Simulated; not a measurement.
## Single-point calculation, with input and output: LaNiC2

The run: single-point calculation of LaNiC2 (Amm2, 4 atoms in the cell). Method and program: DFT, PBEsol, PAW with the program's default frozen-core files, scalar-relativistic, no spin polarisation.

The structure derives from a Materials Project entry. It belongs to a series of runs on one base structure; here: no spin polarisation, PAW files. Figures and captions count atoms from 1; the log counts them from 0 in places.

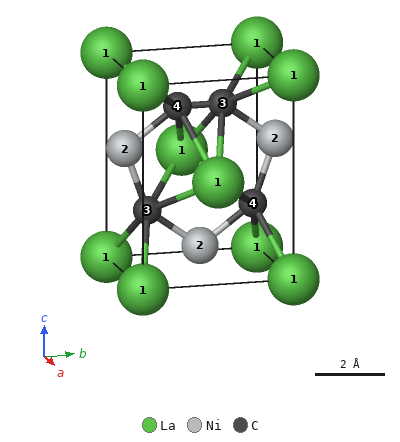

Fig. 1: The structure as given in the input (ball-and-stick view of the cell 2 times as large as that of the calculation, set on its symmetry axes, seen slightly off an axis; atoms are numbered from 1 in the order of the input). An atom can appear more than once, as a periodic image. Near neighbours in the periodic cell (some may lie outside the picture): La has 8 C at 2.80 to 2.83 Å; Ni has 4 C at 1.97 to 2.02 Å; C has 1 C at 1.36 Å, 4 La at 2.80 to 2.83 Å and 2 Ni at 1.97 to 2.02 Å.

**Input**
```yaml
crystal:
  lattice:
    - [3.99680262, 0.0, 0.0]
    - [0.0, 2.26940313, 3.0597332]
    - [0.0, -2.26940313, 3.0597332]
  atoms:
    - { symbol: La, position: [0.0, 0.00053969, 0.00053969] }
    - { symbol: Ni, position: [0.5, 0.61157844, 0.61157844] }
    - { symbol: C, position: [0.5, 0.45107842, 0.15180245] }
    - { symbol: C, position: [0.5, 0.15180245, 0.45107842] }
kpoints:
  mp_grid: { grid: [7, 8, 8] }
scf:
  occupations: { method: fermi_dirac, width: 0.03 }
  lower_state_search: "off"
hamiltonian:
  xc: pbesol
  pseudopotentials: { kind: paw }
output:
  forces: true
  stress: true
  eigenvalues: true
  write_density: true
  write_potential: true
  elf: true
  volumetric_format: npy
```

Run on 2 threads of Arm Neoverse V2, 24 GiB of memory available, shared host.

Launched with:
```bash
dft run input.yaml --threads 2 --pin off --max-ram 6144MiB --backend cpu --events-out ev --progress --plain --runs-dir out
```

**Output**
```
Engine: dft, aarch64-unknown-linux-gnu
Pseudopotentials: kind: paw
Pseudopotential: La, paw, valence charge 11, recommended cutoff 420 eV (normal), La.paw
Pseudopotential: Ni, paw, valence charge 18, recommended cutoff 420 eV (normal), Ni.paw
Pseudopotential: C, paw, valence charge 4, recommended cutoff 420 eV (normal), C.paw
Functional definition: PBEsol
  exchange = pbesol_x
  correlation = pbesol_c
Crystal: 4 atoms, lattice volume = 55.506 Å³
Basis set: ecut = 420 eV, 1109 PW (Γ), exchange–correlation on 54×54×54 points (8 copies of the dense FFT grid, shifted against one another)
Bands: 23, of which v1, the nominal top of the filled ones, is band 19 counted from 1 (18 counted from 0)
Symmetry: 4 space group operations
Space group: Amm2 (ITA 38), of the structure as read, at distance tolerance 3.8e-5 Å
k-points: 84 of 448 (time reversal used)
Non-local potential: La, projectors of the file, l = 0: 3, l = 1: 2, l = 2: 2, l = 3: 3
Non-local potential: Ni, projectors of the file, l = 0: 3, l = 1: 2, l = 2: 3, l = 3: 1
Non-local potential: C, projectors of the file, l = 0: 2, l = 1: 2, l = 2: 1
PAW form: soft (Blöchl's): semilocal exchange-correlation on the pseudo side does not see the compensation charge
PAW frozen core: La, regenerated for the run's functional, and the local potential with it (the file was generated under x = pbe(κ = 0.804, μ = 0.2195149727645171), c = pbe(β = 0.06672455060314922))
PAW frozen core: Ni, regenerated for the run's functional, and the local potential with it (the file was generated under x = pbe(κ = 0.804, μ = 0.2195149727645171), c = pbe(β = 0.06672455060314922))
PAW frozen core: C, regenerated for the run's functional, and the local potential with it (the file was generated under x = pbe(κ = 0.804, μ = 0.2195149727645171), c = pbe(β = 0.06672455060314922))
PAW one-centre angular grid: La, 590 points (default); XC on 64 Gauss nodes
PAW one-centre angular grid: Ni, 590 points (default); XC on 64 Gauss nodes
PAW one-centre angular grid: C, 110 points (default); XC on 64 Gauss nodes
Initial density: superposition of atomic densities (neutral atoms: chi_scale 0, normalization atom), corrected by the library's trained network
Initial wavefunctions: pseudopotential atomic-orbital guess
Functional: x = pbesol(κ = 0.804, μ = 0.12345679012345678), c = pbesol(β = 0.046)
SCF iter   1: F=—  HF=-12460.801345 eV  |F-HF|=—  |Δ(HF+E_count)|=         —  Δρ=2.27e-2  dr2=2.18e-1  ethr=1.77e-3  ⟨swp⟩=4.9  Hψ=7830  notcnv=0
preconditioner: auto → Kerker (q_TF=auto, 2.550 Å⁻¹)  [metal: Δε(μ)=0.036 eV  Ē_g=8.938 eV  σ=0.030 eV  W_gap=0.28  n_scr=16 (ndim 8)  ℏωp=25.9 eV  f_vac=0.000  D(μ)=2.21/eV (n_scr^D=20)]
SCF iter   2: F=—  HF=-12460.778157 eV  |F-HF|=—  |Δ(HF+E_count)|=   2.32e-2  Δρ=3.98e-3  dr2=1.10e-2  ethr=5.90e-4  ⟨swp⟩=2.2  Hψ=3187  notcnv=0  defer=4
SCF iter   3: F=—  HF=-12460.776108 eV  |F-HF|=—  |Δ(HF+E_count)|=   2.05e-3  Δρ=1.80e-3  dr2=2.49e-3  ethr=2.97e-5  ⟨swp⟩=2.2  Hψ=3521  notcnv=0  defer=5
SCF iter   4: F=—  HF=-12460.775741 eV  |F-HF|=—  |Δ(HF+E_count)|=   3.67e-4  Δρ=4.67e-4  dr2=1.28e-4  ethr=6.73e-6  ⟨swp⟩=2.0  Hψ=3254  notcnv=0  defer=5
SCF iter   5: F=—  HF=-12460.775733 eV  |F-HF|=—  |Δ(HF+E_count)|=   7.78e-6  Δρ=1.01e-4  dr2=5.20e-6  ethr=3.46e-7  ⟨swp⟩=2.5  Hψ=3076  notcnv=0  defer=5
SCF iter   6: F=—  HF=-12460.775721 eV  |F-HF|=—  |Δ(HF+E_count)|=   1.20e-5  Δρ=5.64e-5  dr2=1.72e-6  ethr=1.41e-8  ⟨swp⟩=2.0  Hψ=3001  notcnv=0  defer=5
SCF iter   7: F=-12460.775721 eV  HF=-12460.775721 eV  |F-HF|=5.39e-8  |Δ(HF+E_count)|=   5.83e-8  Δρ=1.22e-5  dr2=7.31e-8  ethr=2.70e-10  ⟨swp⟩=8.5  Hψ=14863  notcnv=0
SCF 1 converged in 7 iterations: F = -12460.775721 eV  dr2 = 7.31e-8
  greatest PAW one-centre occupation: 1.001 electrons in one spin orbital (limit 2), on the Ni atom at site 1 (counted from 0), in its partial waves of l = 1
SCF converged after 7 iterations
Free energy (F): -12460.775721 eV
Harris-Foulkes:  -12460.775721 eV  (|F-HF|=5.39e-8)
Internal energy: -12460.769931 eV  (E = F + TS)
E sigma→0 (E₀):  -12460.772826 eV
Entropy (-TS):   -0.005790 eV (-1.448 meV/atom)
Fermi energy:    13.631357 eV
--- Per-component energies (eV) ---
  E_band       = -349.944346
  E_kinetic    = 651.836831
  E_local      = -5274.771317  (includes V_loc(G=0)·N_el)
  E_nonlocal   = 785.702370
  E_hartree    = 2230.880333
  E_xc         = -318.951657
  E_vxc        = -376.187073  (∫ρ·V_xc dr)
  E_paw        = -7112.151674  (= ΣΔE_a)
  E_vpaw       = -598.296659  (= ΣTr[D̂ρ^β])
  E_aug_tail   = 0.000466  (compensation charges beyond the density's cutoff)
  E_ewald      = -3423.724282
  E_core_change = 0.408999  (= ΣΔE_core)
  E_smearing   = -0.005790  (= −TS)
  E_closure    = 0.000000  (closes the sum)
  Σ components = -12460.775721   (vs F -12460.775721, Δ=0.00e0)
--- Forces (eV/Å), atoms counted from 1 ---
  atom   1  La     0.00000000     0.00000000    -0.00067981
  atom   2  Ni     0.00000000     0.00000000     0.04396252
  atom   3  C      0.00000000     0.26176851    -0.02162585
  atom   4  C      0.00000000    -0.26176851    -0.02162585
  max |Σ_I F_I| component: 3.10e-5 eV/Å
--- Stress (GPa, compression-positive) ---
       -3.724696       0.000000       0.000000
        0.000000      -2.648207       0.000000
        0.000000       0.000000      -4.742364
  P = ⅓ Tr σ = -3.7051 GPa (-37.051 kbar)
--- Band table (eV; the first three rows and the last of 84) ---
  k-point 0: bands = ["-89.9077", "-50.5695", "-50.5622", "-50.2205", "-18.7852", "-2.5407", "-2.4169", "-2.3076", "-1.5112", "5.8034", "7.4197", "8.6636", "9.7905", "10.3828", "11.0476", "11.3857", "11.9364", "12.6422", "13.9314", "14.1325", "14.5474", "15.6474", "16.0391"]
  k-point 1: bands = ["-89.9077", "-50.5695", "-50.5622", "-50.2205", "-18.7747", "-2.6823", "-2.5203", "-2.2878", "-1.3202", "5.6652", "7.4807", "8.8559", "9.5977", "10.5058", "11.0782", "11.3866", "11.6474", "12.4634", "13.9347", "14.4333", "14.5832", "15.6944", "16.0464"]
  k-point 2: bands = ["-89.9077", "-50.5695", "-50.5623", "-50.2205", "-18.7492", "-3.1184", "-2.4701", "-2.2753", "-1.0160", "5.3645", "7.6846", "9.1747", "9.1772", "10.7762", "11.0127", "11.1339", "11.4200", "12.3000", "13.8851", "14.5712", "14.9646", "15.8245", "16.0184"]
  k-point 83: bands = ["-89.9077", "-50.5697", "-50.5627", "-50.2206", "-18.6202", "-3.0817", "-2.9290", "-2.6588", "-1.2488", "5.7886", "6.6066", "8.7089", "9.3304", "10.2329", "11.0157", "11.5644", "11.5654", "12.1420", "13.4217", "15.3506", "15.8519", "15.9046", "15.9318"]
```

**File rho_z.tsv**
```
# z_ang	rho[e/angstrom^3]
# format = dft-planar-average/11
# lattice	3.996802620	0.000000000	0.000000000
# lattice	0.000000000	2.269403130	3.059733200
# lattice	0.000000000	-2.269403130	3.059733200
# sites	4
# site	57	0.000000000	0.000000000	0.003302615
# site	28	1.998401310	0.000000000	3.742533715
# site	6	1.998401310	0.679177823	1.844654614
# site	6	1.998401310	-0.679177823	1.844654614
0.000000	5.440674e-1
0.141092	5.676880e-1
0.282184	5.778003e-1
0.423276	5.689144e-1
0.564368	5.413420e-1
0.705460	5.004250e-1
0.846552	4.538153e-1
0.987644	4.113106e-1
1.128736	3.820455e-1
1.269828	3.697052e-1
1.410919	3.726716e-1
1.552011	3.968359e-1
1.693103	4.679883e-1
1.834195	6.340091e-1
1.975287	9.486277e-1
2.116379	1.383810e0
2.257471	1.725376e0
2.398563	1.706167e0
2.539655	1.329577e0
2.680747	8.734116e-1
2.821839	5.625879e-1
2.962931	4.246357e-1
3.104023	3.955062e-1
3.245115	4.155571e-1
3.386207	4.487007e-1
3.527299	4.816801e-1
3.668391	5.138828e-1
```

**File v_z.tsv**
```
# z_ang	v_es[eV]	v_tot[eV]
# format = dft-planar-average/11
# xc	pbesol
# density_cutoff_ev	1680
# datasets	La=:simpson_from_first_knot:soft:shift=-1232590	Ni=:simpson_from_first_knot:soft:shift=-1124341	C=:simpson_from_first_knot:soft:shift=-124771
# lattice	3.996802620	0.000000000	0.000000000
# lattice	0.000000000	2.269403130	3.059733200
# lattice	0.000000000	-2.269403130	3.059733200
# sites	4
# site	57	0.000000000	0.000000000	0.003302615
# site	28	1.998401310	0.000000000	3.742533715
# site	6	1.998401310	0.679177823	1.844654614
# site	6	1.998401310	-0.679177823	1.844654614
0.000000	2.928349e0	-9.276776e0
0.141092	1.800031e0	-1.056224e1
0.282184	7.654833e-1	-1.165780e1
0.423276	4.163659e-1	-1.194885e1
0.564368	1.174237e0	-1.099434e1
0.705460	3.074519e0	-8.772593e0
0.846552	5.624790e0	-5.838785e0
0.987644	8.061047e0	-3.038688e0
1.128736	9.628643e0	-1.176415e0
1.269828	9.983839e0	-6.320494e-1
1.410919	9.320317e0	-1.260844e0
1.552011	8.005110e0	-2.700804e0
1.693103	6.521355e0	-4.409739e0
1.834195	5.371235e0	-5.793707e0
1.975287	4.799458e0	-6.549992e0
2.116379	4.777687e0	-6.666046e0
2.257471	5.144405e0	-6.289918e0
2.398563	5.634161e0	-5.703548e0
2.539655	6.109533e0	-5.093957e0
2.680747	6.603147e0	-4.483465e0
2.821839	6.967789e0	-4.037854e0
2.962931	6.944601e0	-4.030735e0
3.104023	6.476915e0	-4.564788e0
3.245115	5.686143e0	-5.562981e0
3.386207	4.834817e0	-6.664057e0
3.527299	4.190457e0	-7.539999e0
3.668391	3.687114e0	-8.292252e0
```

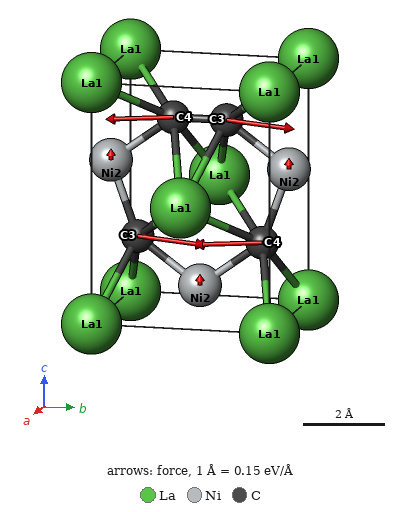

Fig. 2: Forces on the atoms as red arrows (ball-and-stick view of the cell 2 times as large as that of the calculation, set on its symmetry axes, seen slightly off an axis; atoms are numbered from 1 in the order of the input). The largest act on C3, C4 (0.26 eV/Å). The geometry is not a stationary point of this energy.

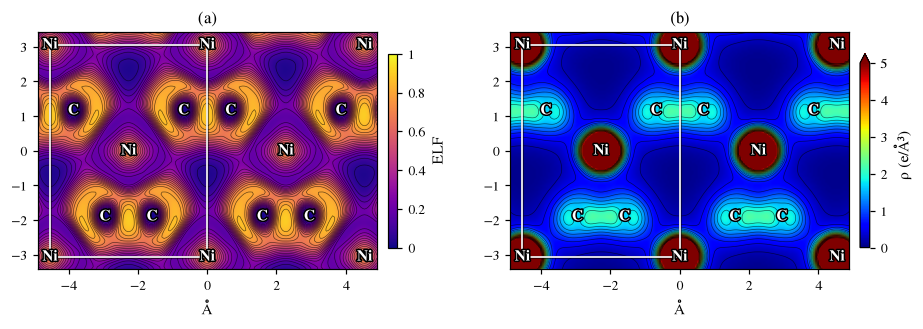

Fig. 3: (a) electron localisation function; (b) valence electron density on the (100) plane of the conventional cell. C–C (1.36 Å): the density is about 2.2 e/Å³ at the midpoint, a local maximum along the line; the ELF peaks at about 0.90 between the atoms (a double or triple bond). Ni–C (1.97 Å): ρ is about 0.7 e/Å³ halfway; the ELF is about 0.30 at the midpoint (no shared pair; the contact is polar). Ni–C (2.02 Å): ρ is about 0.65 e/Å³ halfway; the ELF is about 0.30 at the midpoint; no shared pair; the contact is polar. Away from the nuclei the density in this plane falls to 0.06 e/Å³ at its lowest. The strong features right at Ni lie inside the PAW spheres (semicore, d or f shells) and say nothing about bonding. The fields are those of the smooth PAW valence density.

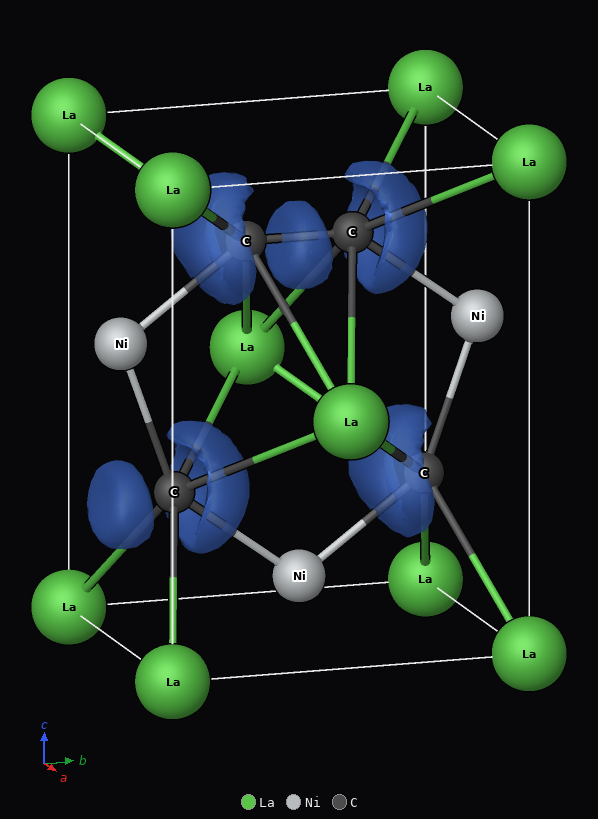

Fig. 4: Isosurface of the ELF at 0.75 (blue), seen slightly off an axis. Core shells and regions of very low density are left out. Sticks mark near contacts. The outline is the cell set on symmetry axes. Values along the shortest contacts: C–C (1.36 Å): the ELF peaks at about 0.90 between the atoms; a multiple bond by its length, whose ELF region spreads away from the axis. Ni–C (1.97 Å): the ELF is about 0.30 at the midpoint; a polar contact without a shared pair, in a metal.

**Key numbers**

```json
{"quantity": "outcome", "value": "converged"}
{"quantity": "space group (tolerance 0.01 Å)", "value": "Amm2 (38)"}
{"quantity": "electrons treated", "value": "37"}
{"quantity": "free energy", "value": "−12460.7757 eV"}
{"quantity": "Fermi energy", "value": "13.631 eV"}
{"quantity": "pressure", "value": "−3.71 GPa"}
{"quantity": "largest force (length of the vector)", "value": "0.263 eV/Å"}
{"quantity": "wall time", "value": "7.3 s (CPU time 14 s)"}
{"quantity": "peak memory", "value": "0.44 GiB"}
```

**Notes**

The run has no spin polarisation, so a magnetic state may lie lower.
